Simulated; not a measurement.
# WO3: band edges against volume, part 2 of 3

How does the volume move the gap of WO3? The cell was relaxed beforehand at this level; its volume lies 0.5 % under that of the starting entry.

DFT PBEsol, scalar-relativistic, plane waves, PAW.

So far, gap on the ground-state mesh (eV): step 2 (tighter thresholds) 0.582; step 3 (another volume, V/V0 1.06) 0.508; step 4 (band mesh and path, V/V0 1.06) 0.508.

### Step 5. Effective masses, V/V0 1.06

The curvature is taken from levels at small steps around each extremum, in 13 directions and at two step lengths.

Contents of input.yaml:

```yaml
crystal:
  lattice:
    - [3.8738544127, 0.0, 0.0]
    - [0.0, 3.8738544127, 0.0]
    - [0.0, 0.0, 3.8738544127]
  atoms:
    - { symbol: W, position: [0.0, 0.0, 0.0] }
    - { symbol: O, position: [0.0, 0.0, 0.5] }
    - { symbol: O, position: [0.0, 0.5, 0.0] }
    - { symbol: O, position: [0.5, 0.0, 0.0] }
kpoints:
  mp_grid: { grid: [10, 10, 10] }
hamiltonian:
  xc: pbesol
scf:
  occupations: { method: gaussian, width: 0.01 }
  n_extra_bands: 10
output:
  eigenvalues: true
  eigenstates:
    kpoints:
      - [0.0, 0.0, 0.0]
      - [0.004932345, 0.0, 0.0]
      - [0.0, 0.004932345, 0.0]
      - [0.0, 0.0, 0.004932345]
      - [0.003487694, 0.003487694, 0.0]
      - [0.003487694, -0.003487694, 0.0]
      - [0.003487694, 0.0, 0.003487694]
      - [0.003487694, 0.0, -0.003487694]
      [... 98 more points cut here ...]
checkpoint:
  read: start.run
  write: ck
  compress: false
  write_wavefunctions: false
  write_every: 100000
```

Started as:

```sh
$ dft run input.yaml --threads 4 --pin off --max-ram 8192MiB --backend cpu --events-out ev --progress --plain --runs-dir out
```

Numbers of over 12 decimals in the logs are rounded to 6 here.

Log:

```text
[...]
Crystal: 4 atoms, lattice volume = 58.134 Å³
Basis set: ecut = 420 eV, 1141 PW (Γ)
Bands: 26, of which v1, the nominal top of the filled ones, is band 16 counted from 1 (15 counted from 0)
Symmetry: 48 space group operations
[...]
k-points: 56 of 1000
[...]
SCF iter   2: F=-11939.986625 eV  HF=-11939.986625 eV  |F-HF|=2.44e-8  |Δ(HF+E_count)|=   4.21e-8  Δρ=7.84e-6  dr2=1.60e-8  ethr=1.63e-10  ⟨swp⟩=4.0  Hψ=3741  notcnv=0
SCF 1 converged in 2 iterations: F = -11939.986625 eV  dr2 = 1.60e-8
[...]
SCF converged after 2 iterations
Free energy (F): -11939.986625 eV
[...]
Internal energy: -11939.986625 eV  (E = F + TS)
E sigma→0 (E₀):  -11939.986625 eV
Fermi energy:    5.538076 eV
[...]
--- Band table (eV; the first three rows and the last of 56) ---
  k-point 0: bands = [... 12 lower, 4.1928, 4.2717, 4.2717, 4.2717, 5.7921, 5.7921, 5.7921, 10.3230, ... 6 higher]
  k-point 1: bands = [... 12 lower, 3.9611, 4.1664, 4.2465, 4.2465, 5.7967, 6.2951, 6.2951, 10.3242, ... 6 higher]
  k-point 2: bands = [... 12 lower, 3.5049, 4.0982, 4.2494, 4.2494, 5.8087, 7.2145, 7.2145, 10.3272, ... 6 higher]
  k-point 55: bands = [... 12 lower, 0.1904, 5.2841, 5.2841, 5.2841, 10.3529, 10.3529, 10.3529, 14.5031, ... 6 higher]
```

Wall time 2.8 s (4 threads of Intel Xeon Platinum 8488C (Sapphire Rapids), shared host); peak memory 0.5 GiB; 9.6 s of CPU time.

This step gave:

- gap: 0.508 eV
- least direct gap at the extrema: 1.520 eV

Principal masses from central differences at 0.008 and 0.03 1/Å; none where several bands meet, where no mass tensor could be fitted or where the gap at the point is too small for a parabola. Band extrema:

```csv
band,point,k1,k2,k3,valleys in the zone,degeneracy,E - E_VBM (eV),direct gap there (eV),m1 (m_e),m2 (m_e),m3 (m_e),DOS mass of one valley (m_e),conductivity mass (m_e),non-parabolicity (1/eV)
conduction,Γ,0,0,0,1,3,0.508,1.52,-,-,-,-,-,-
valence,R,-0.5,-0.5,-0.5,1,3,0,5.069,-,-,-,-,-,-
```

Cartesian directions of the cell. Directional masses, by row:

```
      band  point  branch from the edge  offset from the edge (eV)  m along 100 (m_e)  m along 010 (m_e)  m along 001 (m_e)  m along 110 (m_e)  m along 101 (m_e)  m along 011 (m_e)  m along 111 (m_e)
conduction      Γ                     1                          0               21.2               21.2               21.2              0.353              0.353              0.353              0.266
conduction      Γ                     2                          0              0.156              0.156              0.156              0.275              0.275              0.275              0.219
conduction      Γ                     3                          0              0.156              0.156              0.156              0.156              0.156              0.156              0.219
   valence      R                     1                          0                  -                  -                  -                3.3                3.3                3.3                2.5
   valence      R                     2                          0               1.19               1.19               1.19               1.83               1.83               1.83               1.55
   valence      R                     3                          0               1.19               1.19               1.19               1.19               1.19               1.19               1.55
```

The band alignment (eV, zero at the valence-band maximum):

|  | energy (eV) |
| --- | --- |
| conduction Γ | 0.51 |
| conduction Γ | 0.51 |
| conduction Γ | 0.51 |
| valence R | 0.00 |
| valence R | 0.00 |
| valence R | 0.00 |

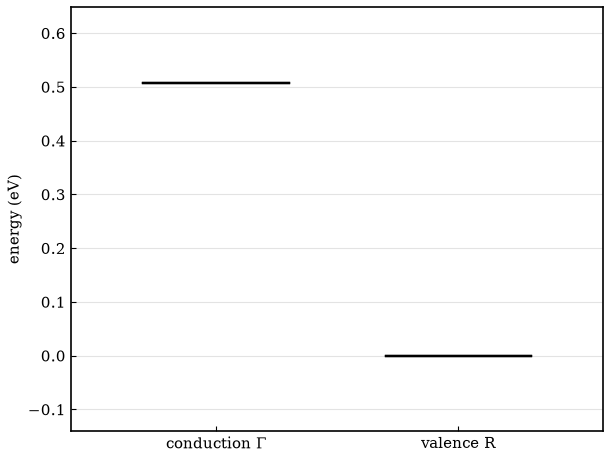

Band alignment.

At V/V0 = 1.06 the gap is 0.51 eV, from R to Γ.

### Step 6. Another volume, V/V0 1.03

The next volume of the series.

The cell differs from the one that the last finished run ended in (a 3.874 → 3.837 Å, b 3.874 → 3.837 Å, c 3.874 → 3.837 Å).

Contents of input.yaml:

```yaml
crystal:
  lattice:
    - [3.8369583193, 0.0, 0.0]
    - [0.0, 3.8369583193, 0.0]
    - [0.0, 0.0, 3.8369583193]
  atoms:
    - { symbol: W, position: [0.0, 0.0, 0.0] }
    - { symbol: O, position: [0.0, 0.0, 0.5] }
    - { symbol: O, position: [0.0, 0.5, 0.0] }
    - { symbol: O, position: [0.5, 0.0, 0.0] }
kpoints:
  mp_grid: { grid: [10, 10, 10] }
hamiltonian:
  xc: pbesol
scf:
  occupations: { method: gaussian, width: 0.02 }
output:
  forces: true
  stress: true
  eigenvalues: true
  write_density: true
  write_potential: true
  elf: true
  volumetric_format: npy
```

Log:

```text
[...]
Crystal: 4 atoms, lattice volume = 56.489 Å³
Basis set: ecut = 420 eV, 1141 PW (Γ), exchange–correlation on 54×54×54 points (8 copies of the dense FFT grid, shifted against one another)
Bands: 20, of which v1, the nominal top of the filled ones, is band 16 counted from 1 (15 counted from 0)
Symmetry: 48 space group operations
[...]
k-points: 56 of 1000
[...]
P = ⅓ Tr σ = -6.8351 GPa (-68.351 kbar)
--- Band table (eV; the first three rows and the last of 56) ---
  k-point 0: bands = [... 12 lower, 4.5106, 4.6224, 4.6224, 4.6224, 6.1948, 6.1948, 6.1948, 11.0041]
  k-point 1: bands = [... 12 lower, 4.2925, 4.4830, 4.5892, 4.5892, 6.1997, 6.7129, 6.7129, 11.0053]
  k-point 2: bands = [... 12 lower, 3.8067, 4.4101, 4.5904, 4.5904, 6.2127, 7.6666, 7.6666, 11.0085]
  k-point 55: bands = [... 12 lower, 0.3778, 5.6502, 5.6502, 5.6502, 10.9499, 10.9499, 10.9499, 14.8143]
[key lines of the parts left out:]
SCF converged after 7 iterations
Free energy (F): -11940.086753 eV
Fermi energy:    5.922645 eV
```

Run time: 1.8 s. Hardware: 4 threads; peak memory 0.51 GiB; 5.5 s of CPU time.

The run ends at a pressure of -6.84 GPa.

### Step 7. Band mesh and path, V/V0 1.03

input.yaml, the sections that differ from step 6:

```yaml
kpoints:
  mp_grid: { grid: [10, 10, 10] }
  band_path:
    path:
      - [[0.0, 0.0, 0.0], [0.0, 0.5, 0.0], [0.5, 0.5, 0.0], [0.0, 0.0, 0.0], [0.5, 0.5, 0.5], [0.0, 0.5, 0.0]]
      - [[0.5, 0.5, 0.5], [0.5, 0.5, 0.0]]
    npoints: 8
scf:
  occupations: { method: gaussian, width: 0.01 }
  n_extra_bands: 10
output:
  eigenvalues: true
  boltztrap: { nscf_kmesh: [12, 12, 12] }
checkpoint:
  read: start.run
  write: ck
  compress: false
  write_wavefunctions: false
  write_every: 100000
# crystal, hamiltonian: as in step 6
```

Log:

```text
[...]
Crystal: 4 atoms, lattice volume = 56.489 Å³
Basis set: ecut = 420 eV, 1141 PW (Γ)
Bands: 26, of which v1, the nominal top of the filled ones, is band 16 counted from 1 (15 counted from 0)
Symmetry: 48 space group operations
[...]
k-points: 56 of 1000
[...]
--- Band table (eV; the first three rows and the last of 56) ---
  k-point 0: bands = [... 12 lower, 4.5107, 4.6225, 4.6225, 4.6225, 6.1947, 6.1947, 6.1947, 11.0042, ... 6 higher]
  k-point 1: bands = [... 12 lower, 4.2926, 4.4831, 4.5893, 4.5893, 6.1996, 6.7128, 6.7128, 11.0054, ... 6 higher]
  k-point 2: bands = [... 12 lower, 3.8068, 4.4103, 4.5905, 4.5905, 6.2126, 7.6665, 7.6665, 11.0086, ... 6 higher]
  k-point 55: bands = [... 12 lower, 0.3778, 5.6503, 5.6503, 5.6503, 10.9498, 10.9498, 10.9498, 14.8141, ... 6 higher]
[key lines of the parts left out:]
SCF converged after 2 iterations
Free energy (F): -11940.087261 eV
Fermi energy:    5.922492 eV
```

It took 2.7 s on 4 threads; peak memory 0.5 GiB.

The electronic bands at the labelled points (eV, zero at the Fermi level of the run; v1 is the highest filled band, c1 the lowest empty one):

```csv
point,v4,v3,v2,v1,c1,c2,c3,c4
Γ,-1.41,-1.30,-1.30,-1.30,0.27,0.27,0.27,5.08
X,-2.66,-1.70,-1.32,-1.32,0.32,3.67,3.67,5.09
M,-2.53,-2.13,-2.13,-0.28,3.69,3.69,5.01,6.49
Γ,-1.41,-1.30,-1.30,-1.30,0.27,0.27,0.27,5.08
R,-5.54,-0.27,-0.27,-0.27,5.03,5.03,5.03,8.89
X,-2.66,-1.70,-1.32,-1.32,0.32,3.67,3.67,5.09
jump to R,-5.54,-0.27,-0.27,-0.27,5.03,5.03,5.03,8.89
M,-2.53,-2.13,-2.13,-0.28,3.69,3.69,5.01,6.49
```

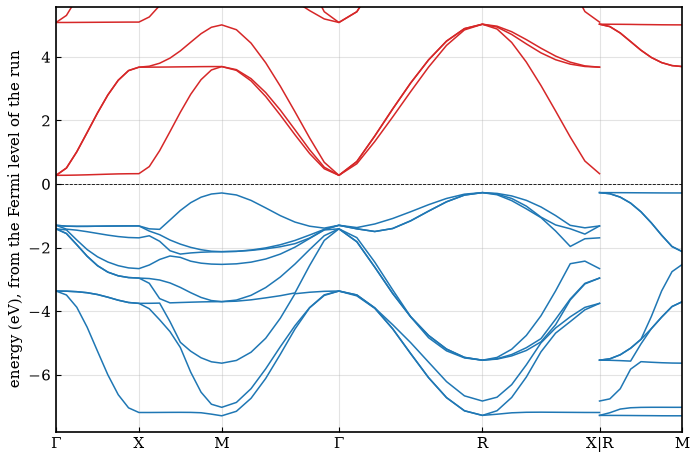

Electronic bands along the path; lines of filled and empty bands in two colours.

On this path the gap is indirect, 0.54 eV, with the valence top at R and the conduction bottom at Γ. The least direct gap is 1.57 eV.

### Step 8. Curvature at the band edges, V/V0 1.03

input.yaml, the sections that differ from step 7:

```yaml
kpoints:
  mp_grid: { grid: [10, 10, 10] }
output:
  eigenvalues: true
  eigenstates:
    kpoints:
      - [0.0, 0.0, 0.0]
      - [0.004885367, 0.0, 0.0]
      - [0.0, 0.004885367, 0.0]
      - [0.0, 0.0, 0.004885367]
      - [0.003454476, 0.003454476, 0.0]
      - [0.003454476, -0.003454476, 0.0]
      - [0.003454476, 0.0, 0.003454476]
      - [0.003454476, 0.0, -0.003454476]
      [... 98 more points cut here ...]
# crystal, hamiltonian, scf, checkpoint: as in step 7
```

Log:

```text
[...]
Crystal: 4 atoms, lattice volume = 56.489 Å³
Basis set: ecut = 420 eV, 1141 PW (Γ)
Bands: 26, of which v1, the nominal top of the filled ones, is band 16 counted from 1 (15 counted from 0)
Symmetry: 48 space group operations
[...]
k-points: 56 of 1000
[...]
--- Band table (eV; the first three rows and the last of 56) ---
  k-point 0: bands = [... 12 lower, 4.5107, 4.6225, 4.6225, 4.6225, 6.1947, 6.1947, 6.1947, 11.0042, ... 6 higher]
  k-point 1: bands = [... 12 lower, 4.2926, 4.4831, 4.5893, 4.5893, 6.1996, 6.7128, 6.7128, 11.0054, ... 6 higher]
  k-point 2: bands = [... 12 lower, 3.8068, 4.4103, 4.5905, 4.5905, 6.2126, 7.6665, 7.6665, 11.0086, ... 6 higher]
  k-point 55: bands = [... 12 lower, 0.3778, 5.6503, 5.6503, 5.6503, 10.9498, 10.9498, 10.9498, 14.8141, ... 6 higher]
[key lines of the parts left out:]
SCF converged after 2 iterations
Free energy (F): -11940.087261 eV
Fermi energy:    5.922492 eV
```

Elapsed: 2.6 s, on 4 threads; peak memory 0.5 GiB.

At V/V0 = 1.03 the gap is 0.54 eV, from R to Γ, against 0.51 eV (R to Γ) at 1.06.

### Step 9. Another volume, V/V0 0.97

The next volume of the series.

The cell differs from the one that the last finished run ended in (a 3.837 → 3.761 Å, b 3.837 → 3.761 Å, c 3.837 → 3.761 Å).

Contents of input.yaml:

```yaml
crystal:
  lattice:
    - [3.7609588761, 0.0, 0.0]
    - [0.0, 3.7609588761, 0.0]
    - [0.0, 0.0, 3.7609588761]
  atoms:
    - { symbol: W, position: [0.0, 0.0, 0.0] }
    - { symbol: O, position: [0.0, 0.0, 0.5] }
    - { symbol: O, position: [0.0, 0.5, 0.0] }
    - { symbol: O, position: [0.5, 0.0, 0.0] }
kpoints:
  mp_grid: { grid: [10, 10, 10] }
hamiltonian:
  xc: pbesol
scf:
  occupations: { method: gaussian, width: 0.02 }
output:
  forces: true
  stress: true
  eigenvalues: true
```

Log:

```text
[...]
Crystal: 4 atoms, lattice volume = 53.198 Å³
Basis set: ecut = 420 eV, 1021 PW (Γ), exchange–correlation on 54×54×54 points (8 copies of the dense FFT grid, shifted against one another)
Bands: 20, of which v1, the nominal top of the filled ones, is band 16 counted from 1 (15 counted from 0)
Symmetry: 48 space group operations
[...]
k-points: 56 of 1000
[...]
P = ⅓ Tr σ = 8.0656 GPa (80.656 kbar)
--- Band table (eV; the first three rows and the last of 56) ---
  k-point 0: bands = [... 12 lower, 5.2032, 5.4029, 5.4029, 5.4029, 7.0681, 7.0681, 7.0681, 12.5015]
  k-point 1: bands = [... 12 lower, 5.0238, 5.1714, 5.3513, 5.3513, 7.0738, 7.6194, 7.6194, 12.5028]
  k-point 2: bands = [... 12 lower, 4.4658, 5.0886, 5.3467, 5.3467, 7.0888, 8.6485, 8.6485, 12.5062]
  k-point 55: bands = [... 12 lower, 0.7843, 6.4482, 6.4482, 6.4482, 12.2547, 12.2547, 12.2547, 15.4839]
[key lines of the parts left out:]
SCF converged after 7 iterations
Free energy (F): -11940.082451 eV
Fermi energy:    6.758246 eV
```

The job ended after 1.4 s (4 threads; peak memory 0.5 GiB).

The run ends at a pressure of 8.07 GPa.

### Step 10. Band mesh and path, V/V0 0.97

input.yaml, the sections that differ from step 9:

```yaml
kpoints:
  mp_grid: { grid: [10, 10, 10] }
  band_path:
    path:
      - [[0.0, 0.0, 0.0], [0.0, 0.5, 0.0], [0.5, 0.5, 0.0], [0.0, 0.0, 0.0], [0.5, 0.5, 0.5], [0.0, 0.5, 0.0]]
      - [[0.5, 0.5, 0.5], [0.5, 0.5, 0.0]]
    npoints: 8
scf:
  occupations: { method: gaussian, width: 0.01 }
  n_extra_bands: 10
output:
  eigenvalues: true
  boltztrap: { nscf_kmesh: [12, 12, 12] }
checkpoint:
  read: start.run
  write: ck
  compress: false
  write_wavefunctions: false
  write_every: 100000
# crystal, hamiltonian: as in step 9
```

Log:

```text
[...]
Crystal: 4 atoms, lattice volume = 53.198 Å³
Basis set: ecut = 420 eV, 1021 PW (Γ)
Bands: 26, of which v1, the nominal top of the filled ones, is band 16 counted from 1 (15 counted from 0)
Symmetry: 48 space group operations
[...]
k-points: 56 of 1000
[...]
--- Band table (eV; the first three rows and the last of 56) ---
  k-point 0: bands = [... 12 lower, 5.2033, 5.4030, 5.4030, 5.4030, 7.0680, 7.0680, 7.0680, 12.5017, ... 6 higher]
  k-point 1: bands = [... 12 lower, 5.0240, 5.1715, 5.3514, 5.3514, 7.0737, 7.6194, 7.6194, 12.5030, ... 6 higher]
  k-point 2: bands = [... 12 lower, 4.4660, 5.0887, 5.3468, 5.3468, 7.0887, 8.6484, 8.6484, 12.5064, ... 6 higher]
  k-point 55: bands = [... 12 lower, 0.7844, 6.4483, 6.4483, 6.4483, 12.2547, 12.2547, 12.2547, 15.4838, ... 6 higher]
[key lines of the parts left out:]
SCF converged after 2 iterations
Free energy (F): -11940.082954 eV
Fermi energy:    6.758130 eV
```

The job ended after 2.8 s (4 threads; peak memory 0.5 GiB).

Electronic bands along the path, in eV, zero at the Fermi level of the run; v1 is the highest filled band, c1 the lowest empty one:

```
    point     v4     v3     v2     v1    c1    c2    c3
        Γ  -1.55  -1.35  -1.35  -1.35  0.31  0.31  0.31
        X  -2.90  -1.88  -1.40  -1.40  0.37  4.01  4.01
        M  -2.46  -2.33  -2.33  -0.32  4.03  4.03  5.47
        Γ  -1.55  -1.35  -1.35  -1.35  0.31  0.31  0.31
        R  -5.97  -0.31  -0.31  -0.31  5.50  5.50  5.50
        X  -2.90  -1.88  -1.40  -1.40  0.37  4.01  4.01
jump to R  -5.97  -0.31  -0.31  -0.31  5.50  5.50  5.50
        M  -2.46  -2.33  -2.33  -0.32  4.03  4.03  5.47
```

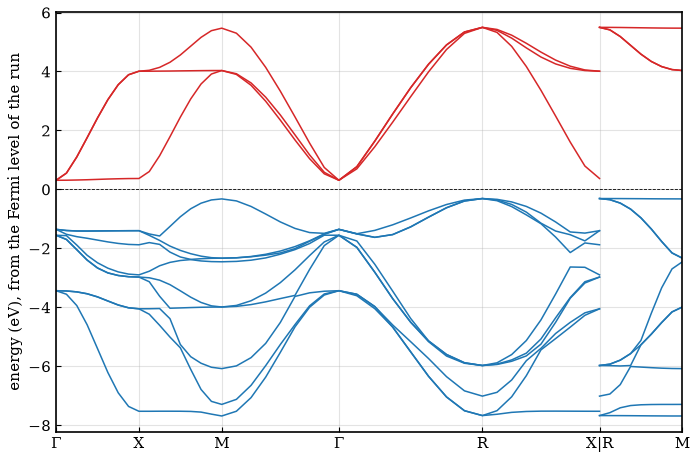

Electronic bands along the path; lines of filled and empty bands in two colours.

The path shows an indirect gap of 0.62 eV (valence top at R, conduction bottom at Γ). The least direct gap is 1.67 eV.

### Step 11. Curvature at the band edges, V/V0 0.97

input.yaml, the sections that differ from step 10:

```yaml
kpoints:
  mp_grid: { grid: [10, 10, 10] }
output:
  eigenvalues: true
  eigenstates:
    kpoints:
      - [0.0, 0.0, 0.0]
      - [0.004788602, 0.0, 0.0]
      - [0.0, 0.004788602, 0.0]
      - [0.0, 0.0, 0.004788602]
      - [0.003386053, 0.003386053, 0.0]
      - [0.003386053, -0.003386053, 0.0]
      - [0.003386053, 0.0, 0.003386053]
      - [0.003386053, 0.0, -0.003386053]
      [... 98 more points cut here ...]
# crystal, hamiltonian, scf, checkpoint: as in step 10
```

Log:

```text
[...]
Crystal: 4 atoms, lattice volume = 53.198 Å³
Basis set: ecut = 420 eV, 1021 PW (Γ)
Bands: 26, of which v1, the nominal top of the filled ones, is band 16 counted from 1 (15 counted from 0)
Symmetry: 48 space group operations
[...]
k-points: 56 of 1000
[...]
--- Band table (eV; the first three rows and the last of 56) ---
  k-point 0: bands = [... 12 lower, 5.2033, 5.4030, 5.4030, 5.4030, 7.0680, 7.0680, 7.0680, 12.5017, ... 6 higher]
  k-point 1: bands = [... 12 lower, 5.0240, 5.1715, 5.3514, 5.3514, 7.0737, 7.6194, 7.6194, 12.5030, ... 6 higher]
  k-point 2: bands = [... 12 lower, 4.4660, 5.0887, 5.3468, 5.3468, 7.0887, 8.6484, 8.6484, 12.5064, ... 6 higher]
  k-point 55: bands = [... 12 lower, 0.7844, 6.4483, 6.4483, 6.4483, 12.2547, 12.2547, 12.2547, 15.4838, ... 6 higher]
[key lines of the parts left out:]
SCF converged after 2 iterations
Free energy (F): -11940.082954 eV
Fermi energy:    6.758130 eV
```

Run time: 2.6 s. Hardware: 4 threads; peak memory 0.5 GiB; 8.8 s of CPU time.

At V/V0 = 0.97 the gap is 0.62 eV, from R to Γ, against 0.54 eV (R to Γ) at 1.03.

### Step 12. Another volume, V/V0 0.94

The next volume of the series.

The cell differs from the one that the last finished run ended in (a 3.761 → 3.722 Å, b 3.761 → 3.722 Å, c 3.761 → 3.722 Å).

Contents of input.yaml:

```yaml
crystal:
  lattice:
    - [3.7217793719, 0.0, 0.0]
    - [0.0, 3.7217793719, 0.0]
    - [0.0, 0.0, 3.7217793719]
  atoms:
    - { symbol: W, position: [0.0, 0.0, 0.0] }
    - { symbol: O, position: [0.0, 0.0, 0.5] }
    - { symbol: O, position: [0.0, 0.5, 0.0] }
    - { symbol: O, position: [0.5, 0.0, 0.0] }
kpoints:
  mp_grid: { grid: [10, 10, 10] }
hamiltonian:
  xc: pbesol
scf:
  occupations: { method: gaussian, width: 0.02 }
output:
  forces: true
  stress: true
  eigenvalues: true
```

Log:

```text
[...]
Crystal: 4 atoms, lattice volume = 51.553 Å³
Basis set: ecut = 420 eV, 1021 PW (Γ), exchange–correlation on 50×50×50 points (8 copies of the dense FFT grid, shifted against one another)
Bands: 20, of which v1, the nominal top of the filled ones, is band 16 counted from 1 (15 counted from 0)
Symmetry: 48 space group operations
[...]
k-points: 56 of 1000
[...]
P = ⅓ Tr σ = 17.5708 GPa (175.708 kbar)
--- Band table (eV; the first three rows and the last of 56) ---
  k-point 0: bands = [... 12 lower, 5.5793, 5.8383, 5.8383, 5.8383, 7.5423, 7.5423, 7.5423, 13.3257]
  k-point 1: bands = [... 12 lower, 5.4304, 5.5457, 5.7783, 5.7783, 7.5484, 8.1121, 8.1121, 13.3270]
  k-point 2: bands = [... 12 lower, 4.8268, 5.4578, 5.7693, 5.7693, 7.5647, 9.1828, 9.1828, 13.3306]
  k-point 55: bands = [... 12 lower, 1.0055, 6.8858, 6.8858, 6.8858, 12.9694, 12.9694, 12.9694, 15.8453]
[key lines of the parts left out:]
SCF converged after 7 iterations
Free energy (F): -11939.952029 eV
Fermi energy:    7.214043 eV
```

It took 1.4 s on 4 threads; peak memory 0.5 GiB; 4.3 s of CPU time.

The run ends at a pressure of 17.57 GPa.

[end of part 2 of 3]

[Launcher and loader lines and one remark on files are left out of these logs.]

[Logs are printed without paths, hosts, clocks, repeated set-up lines and the standing remarks that a program may print on its own settings, such as how far it seeks lower states.]

[Hosts, paths, dates, database ids (printed as entryN), source tags and the programs' standing remarks are cut or masked in the printed files.]
